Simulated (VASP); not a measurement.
## Single-point calculation, with input and output: CdO$_{2}$

CdO$_{2}$ (3 atoms in the cell), computed with Kohn-Sham DFT of a periodic cell, r2SCAN, VASP PAW PBE potentials, soft, no spin polarisation (VASP 6.6.1).

The structure derives from a Materials Project entry. It belongs to a series of runs on one base structure; here: mixing = AMIX=0.2; atoms moved at random by about 0.02 A.

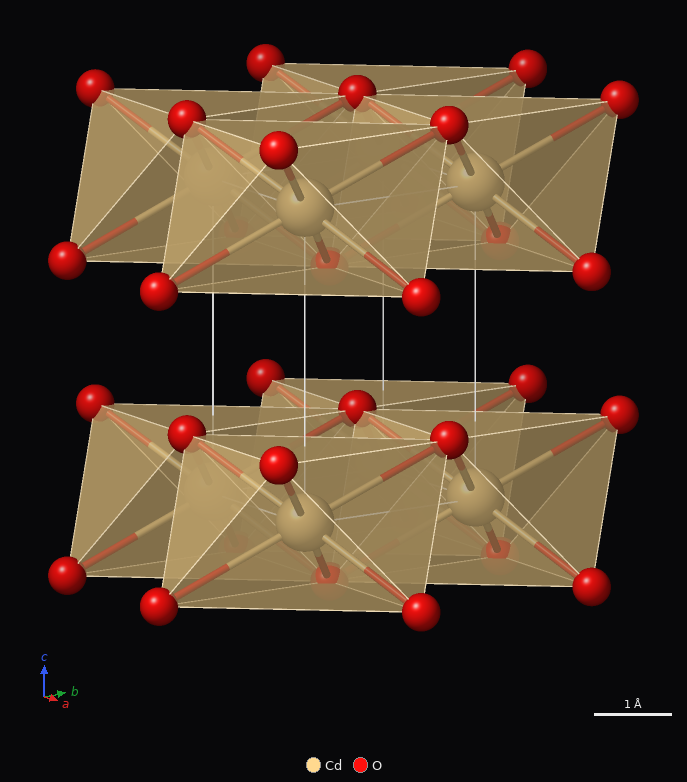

Fig. 1: The input geometry (polyhedral view of the cell of the calculation, seen slightly off an axis; polyhedra are completed across the faces of the cell).

## INCAR
```
ALGO = Normal
AMIX = 0.2
EDIFF = 1E-7
ENCUT = 400
ISIF = 2
ISMEAR = 0
LASPH = T
LCHARG = F
LMIXTAU = T
LREAL = F
LWAVE = F
METAGGA = R2SCAN
NBANDS = 19
NELM = 100
PREC = Accurate
SIGMA = 0.02
```

## KPOINTS
```
k-points
0
Gamma
  7 7 5
```

## POSCAR
```
CdO2
1.0
    3.4762295762      0.0000000000      0.0000000000
   -1.7381147881      3.0105031223      0.0000000000
    0.0000000000      0.0000000000      4.1480760000
Cd O
1 2
Direct
   -0.0032590000      0.0031760000      0.0053540000
    0.3369490000      0.6663040000      0.2464500000
    0.6622160000      0.3275500000      0.7591750000
```

Launched with:
```bash
cat potpaw_PBE.64/Cd/POTCAR potpaw_PBE.64/O_s/POTCAR > POTCAR
mpirun -np 1 vasp_std > vasp.out
```

## OSZICAR
```
N       E                     dE             d eps       ncg     rms          rms(c)
DAV:   1     0.128076052970E+03    0.12808E+03   -0.11834E+04  4874   0.104E+03
DAV:   2    -0.350399188517E+02   -0.16312E+03   -0.15850E+03  4913   0.331E+02
DAV:   3    -0.400467312262E+02   -0.50068E+01   -0.49864E+01  5385   0.625E+01
DAV:   4    -0.400648616820E+02   -0.18130E-01   -0.18129E-01  4954   0.357E+00
DAV:   5    -0.400649579862E+02   -0.96304E-04   -0.96304E-04  5173   0.231E-01    0.173E+01
DAV:   6    -0.336306544299E+02    0.64343E+01   -0.38057E+00  4941   0.362E+01    0.165E+01
DAV:   7    -0.311500416120E+02    0.24806E+01   -0.90634E-01  4761   0.888E+00    0.141E+01
DAV:   8    -0.314924427521E+02   -0.34240E+00   -0.67798E-01  4674   0.821E+00    0.312E+00
DAV:   9    -0.315053565645E+02   -0.12914E-01   -0.96988E-02  5250   0.222E+00    0.257E+00
DAV:  10    -0.315486295122E+02   -0.43273E-01   -0.11167E-02  4761   0.783E-01    0.243E+00
DAV:  11    -0.316939999110E+02   -0.14537E+00   -0.18065E-02  4698   0.127E+00    0.144E+00
DAV:  12    -0.317052642658E+02   -0.11264E-01   -0.20866E-02  4701   0.147E+00    0.245E-01
DAV:  13    -0.317137893041E+02   -0.85250E-02   -0.15074E-03  4818   0.384E-01    0.161E-01
DAV:  14    -0.317077275154E+02    0.60618E-02   -0.74900E-04  4785   0.251E-01    0.222E-01
DAV:  15    -0.317151914608E+02   -0.74639E-02   -0.15712E-03  4698   0.364E-01    0.451E-02
DAV:  16    -0.317151622296E+02    0.29231E-04   -0.61481E-05  5166   0.911E-02    0.287E-02
DAV:  17    -0.317152021161E+02   -0.39887E-04   -0.56992E-06  4758   0.203E-02    0.138E-02
DAV:  18    -0.317152056146E+02   -0.34984E-05   -0.10248E-06  5034   0.901E-03    0.664E-03
DAV:  19    -0.317152080925E+02   -0.24780E-05   -0.67095E-07  4713   0.790E-03    0.198E-03
DAV:  20    -0.317152080862E+02    0.63428E-08   -0.45991E-08  4182   0.231E-03
   1 F= -.31715208E+02 E0= -.31714144E+02  d E =-.212718E-02
```

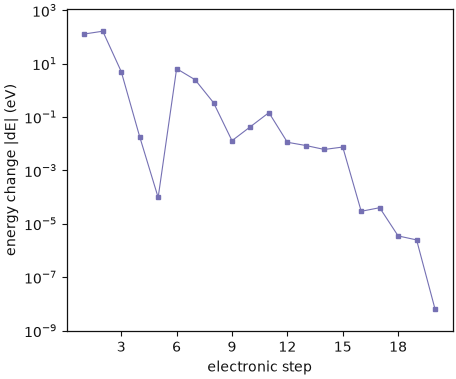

Fig. 2: Convergence of the self-consistent field: energy change |dE| against the electronic step. It takes 20 electronic steps. The density is held fixed in the first few steps, and dE rises again when its update begins.

## Parts of OUTCAR
```
AMIX = 0.2
   EDIFF = 1E-7
   ENCUT = 400
   ISIF = 2
   ISMEAR = 0
   LASPH = T
   LREAL = F
   METAGGA = R2SCAN
   NELM = 100
   PREC = Accurate

 Found    123 irreducible k-points:

 Following reciprocal coordinates:
            Coordinates               Weight
  0.000000  0.000000  0.000000      1.000000
  0.142857  0.000000  0.000000      2.000000
  0.000000  0.142857  0.000000      2.000000
 -0.142857  0.142857  0.000000      2.000000
  0.285714  0.000000  0.000000      2.000000
  0.000000  0.285714  0.000000      2.000000
   k-points           NKPTS =    123   k-points in BZ     NKDIM =    123   number of bands    NBANDS=     19
   number of dos      NEDOS =    301   number of ions     NIONS =      3
   total plane-waves  NPLWV =  16128
   dimension x,y,z NGX =    24 NGY =   24 NGZ =   28
   dimension x,y,z NGXF=    48 NGYF=   48 NGZF=   56
   ions per type =               1   2
   NGX,Y,Z   is equivalent  to a cutoff of  11.48, 11.48, 11.22 a.u.
   NGXF,Y,Z  is equivalent  to a cutoff of  22.96, 22.96, 22.44 a.u.
 SYSTEM =  unknown system
   PREC   = accura    normal or accurate (medium, high low for compatibility)
   ISTART =      0    job   : 0-new  1-cont  2-samecut
   ICHARG =      2    charge: 1-file 2-atom 10-const
   ISPIN  =      1    spin polarized calculation?
   LNONCOLLINEAR =      F non collinear calculations
   LSORBIT =      F    spin-orbit coupling
   LASPH  =      T    aspherical Exc in radial PAW
   ENCUT  =  400.0 eV  29.40 Ry    5.42 a.u.   5.67  5.67  6.76*2*pi/ulx,y,z
   NELM   =    100;   NELMIN=  2; NELMDL= -5     # of ELM steps
   EDIFF  = 0.1E-06   stopping-criterion for ELM
   LREAL  =      F    real-space projection
   EDIFFG = 0.1E-05   stopping-criterion for IOM
   NSW    =      0    number of steps for IOM
   IBRION =     -1    ionic relax: 0-MD 1-quasi-New 2-CG
   NFREE  =      0    steps in history (QN), initial steepest desc. (CG)
   ISIF   =      2    stress and relaxation
   ISYM   =      2    0-nonsym 1-usesym 2-fastsym
   POTIM  = 0.5000    time-step for ionic-motion
   TEBEG  =    0.0;   TEEND  =   0.0 temperature during run
   PSTRESS=    0.0 pullay stress
   NELECT =      24.0000    total number of electrons
   NUPDOWN=      -1.0000    fix difference up-down
   EMIN   =  10.00;   EMAX   =-10.00  energy-range for DOS
   EFERMI =   0.00;   METHOD = LEGACY
   ISMEAR =     0;   SIGMA  =   0.02  broadening in eV -4-tet -1-fermi 0-gaus
   EFERMI_NEDOS =   21; number of points for ismear=-14 and -15
   IALGO  =     38    algorithm
   IMIX   =      4    mixing-type and parameters
     AMIX     =   0.20;   BMIX     =  1.00
     AMIX_MAG =   0.80;   BMIX_MAG =  1.00
  volume/ion in A,a.u.               =      14.47        97.65
  Fermi-wavevector in a.u.,A,eV,Ry     =   1.343632  2.539097 24.563255  1.805348
  Thomas-Fermi vector in A             =   2.471691
   LORBIT       =      0    0 simple, 1 ext, 2 COOP (PROOUT), +10 PAW based schemes
   METAGGA = R2SCAN    functional components
   LHFCALC =     F    Hartree Fock is set to
   AEXX    =    0.0000 exact exchange contribution
   IVDW    =     0    specifies the selected vdW correction
   LEPSILON=     F    determine dielectric tensor
   LRPA    =     F    only Hartree local field effects (RPA)
 non-spin polarized calculation
 Gauss-broadening in eV      SIGMA  =   0.02
  energy-cutoff  :      400.00
  volume of cell :       43.41
 maximum number of plane-waves:       796
   NGX = 11   NGY = 11   NGZ = 13

 number of electron      24.0000001 magnetization

 Free energy of the ion-electron system (eV)
  ---------------------------------------------------
  ext. energy  EPLUGINS =         0.00000000
  ---------------------------------------------------
  free energy    TOTEN  =       -31.71520809 eV

  energy without entropy =      -31.71308091  energy(sigma->0) =      -31.71414450

 E-fermi :  -0.6758     XC(G=0): -10.7562     alpha+bet : -7.1049

 val. band max:       -0.6781214397   @ k =   0.2857   0.4286   0.2000
 cond. band min:      -0.6746175364   @ k =  -0.2857  -0.4286   0.2000
 fundamental gap:      0.0035039034
 Fermi energy:        -0.6757889515

 k-point     1 :       0.0000    0.0000    0.0000
  band No.  band energies     occupation
      1     -18.8526      2.00000
      2     -17.4849      2.00000
      3      -8.1212      2.00000
      4      -8.0915      2.00000
      5      -7.7452      2.00000
      6      -7.1467      2.00000
      7      -7.1458      2.00000
      8      -2.8670      2.00000
      9      -1.6533      2.00000
     10      -1.5806      2.00000
     11      -0.7899      2.00000
     12      -0.7370      1.99998
     13      -0.6252      0.00035
     14       3.1722      0.00000
     15       8.5157      0.00000
     16      13.8471      0.00000
     17      13.9897      0.00000
     18      14.8101      0.00000
     19      18.4481      0.00000

 k-point     2 :       0.1429    0.0000    0.0000
  band No.  band energies     occupation
      1     -18.7481      2.00000
      2     -17.5576      2.00000
      3      -7.9983      2.00000
      4      -7.9251      2.00000
      5      -7.6527      2.00000
      6      -7.1951      2.00000
      7      -7.1632      2.00000
      8      -2.9812      2.00000
      9      -2.2492      2.00000
     10      -1.8635      2.00000
     11      -1.0648      2.00000
     12      -0.6624      0.34213
     13      -0.5500      0.00000
     14       3.9901      0.00000
     15       9.1294      0.00000
     16      12.5305      0.00000
     17      14.1718      0.00000
     18      14.6457      0.00000
     19      17.1521      0.00000

 k-point     3 :       0.0000    0.1429    0.0000
  band No.  band energies     occupation
      1     -18.7483      2.00000
      2     -17.5572      2.00000
      3      -8.0227      2.00000
      4      -7.9140      2.00000
      5      -7.6528      2.00000
      6      -7.1901      2.00000
      7      -7.1615      2.00000
      8      -2.9653      2.00000
      9      -2.2029      2.00000
     10      -1.9078      2.00000
     11      -1.0838      2.00000
     12      -0.6348      0.00378
     13      -0.5636      0.00000
     14       3.9817      0.00000
     15       9.1337      0.00000
     16      12.4414      0.00000
     17      14.2751      0.00000
     18      14.6690      0.00000
     19      17.2207      0.00000

 k-point     4 :      -0.1429    0.1429    0.0000
  band No.  band energies     occupation
      1     -18.7483      2.00000
      2     -17.5573      2.00000
      3      -8.0158      2.00000
      4      -7.9184      2.00000
      5      -7.6527      2.00000
      6      -7.1891      2.00000
      7      -7.1641      2.00000
      8      -2.9682      2.00000
      9      -2.2129      2.00000
     10      -1.8981      2.00000
     11      -1.0809      2.00000
     12      -0.6388      0.00891
     13      -0.5611      0.00000
     14       3.9835      0.00000
     15       9.1327      0.00000
     16      12.4599      0.00000
     17      14.2546      0.00000
     18      14.6627      0.00000
     19      17.2054      0.00000

 k-point     5 :       0.2857    0.0000    0.0000
  band No.  band energies     occupation
      1     -18.4889      2.00000
      2     -17.7307      2.00000
      3      -7.7889      2.00000
      4      -7.6388      2.00000
      5      -7.3780      2.00000
      6      -7.2172      2.00000
      7      -7.1531      2.00000
      8      -3.5947      2.00000
      9      -2.6724      2.00000
     10      -2.4475      2.00000
     11      -1.7395      2.00000
     12      -0.6401      0.01153
     13      -0.4661      0.00000
     14       5.6192      0.00000
     15      10.3337      0.00000
     16      10.9181      0.00000
     17      14.1896      0.00000
     18      14.7980      0.00000
     19      15.0435      0.00000

 k-point     6 :       0.0000    0.2857    0.0000
  band No.  band energies     occupation
      1     -18.4884      2.00000
      2     -17.7313      2.00000
      3      -7.8267      2.00000
      4      -7.6554      2.00000
      5      -7.3721      2.00000
      6      -7.2005      2.00000
      7      -7.1435      2.00000
      8      -3.5349      2.00000
      9      -2.6517      2.00000
     10      -2.4753      2.00000
     11      -1.7464      2.00000
     12      -0.6701      0.68920
     13      -0.4450      0.00000
     14       5.5949      0.00000
     15      10.3321      0.00000
     16      10.8664      0.00000
     17      14.2670      0.00000
     18      14.8627      0.00000
     19      15.1023      0.00000

 [... further k-points ...]

------------------------ aborting loop because EDIFF is reached ----------------------------------------

  FORCE on cell =-STRESS in cart. coord.  units (eV):
  Direction    XX          YY          ZZ          XY          YZ          ZX
  --------------------------------------------------------------------------------------
  -------------------------------------------------------------------------------------
  Total       -2.4043237     -2.2981501     -2.4587600     -0.0407942      0.0231995      0.0154344
  in kB      -88.7379273    -84.8193110    -90.7470431     -1.5056168      0.8562391      0.5696480
  external PRESSURE =     -88.1014271 kB  Pullay stress =       0.0000000 kB

 VOLUME and BASIS-vectors are now :
 -----------------------------------------------------------------------------
  energy-cutoff  :      400.00
  volume of cell :       43.41
      direct lattice vectors                 reciprocal lattice vectors
     3.476229576  0.000000000  0.000000000     0.287667997  0.166085196  0.000000000
    -1.738114788  3.010503122  0.000000000     0.000000000  0.332170391  0.000000000
     0.000000000  0.000000000  4.148076000     0.000000000  0.000000000  0.241075622

 POSITION                                       TOTAL-FORCE (eV/Angst)
 -----------------------------------------------------------------------------------
      3.45938      0.00956      0.02221         0.213529     -0.186135     -0.075862
      0.01320      2.00591      1.02229        -0.091822      0.111232     -0.035579
      1.73270      0.98609      3.14912        -0.121707      0.074903      0.111441
 -----------------------------------------------------------------------------------
    total drift:                                0.000010     -0.000483      0.000023

  FREE ENERGIE OF THE ION-ELECTRON SYSTEM (eV)
  ---------------------------------------------------
  free  energy   TOTEN  =       -31.7152080862 eV

  energy  without entropy=      -31.7130809070  energy(sigma->0) =      -31.71414450
```

## CONTCAR
```
CdO2
   1.00000000000000
     3.4762295762000002    0.0000000000000000    0.0000000000000000
    -1.7381147881000001    3.0105031222999998    0.0000000000000000
     0.0000000000000000    0.0000000000000000    4.1480759999999997
  Cd              O
     1     2
Direct
     0.9967410000000001    0.0031760000000034    0.0053539999999970
     0.3369489999999971    0.6663039999999967    0.2464500000000029
     0.6622160000000008    0.3275500000000022    0.7591749999999990

  0.00000000E+00  0.00000000E+00  0.00000000E+00
  0.00000000E+00  0.00000000E+00  0.00000000E+00
  0.00000000E+00  0.00000000E+00  0.00000000E+00
```

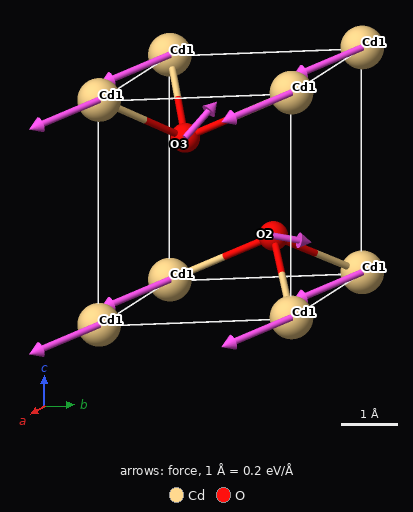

Fig. 3: Forces on the atoms as pink arrows (ball-and-stick view of the cell of the calculation, seen slightly off an axis; atoms are numbered from 1 in the order of the input). The largest act on Cd1 (0.29 eV/Å); O3 (0.18 eV/Å); O2 (0.15 eV/Å). The geometry is not a stationary point of this energy.

## Results in brief

| quantity | value |
| --- | --- |
| outcome | converged |
| space group (tolerance 0.01 Å) | P1 (1) |
| electrons treated | 24 |
| free energy | −31.7152 eV |
| Fermi energy | −0.676 eV |
| gap on the k-point mesh | none (metallic) |
| pressure | −8.81 GPa |
| largest force (length of the vector) | 0.293 eV/Å |
| hardware | 1 thread of AMD EPYC (Zen 3), 64 GiB of memory available, shared host |
| wall time | 12 min |
| peak memory | 0.16 GiB |

## Remarks

The cell is under a tension of 8.8 GPa at this level, so it is not at its equilibrium volume.
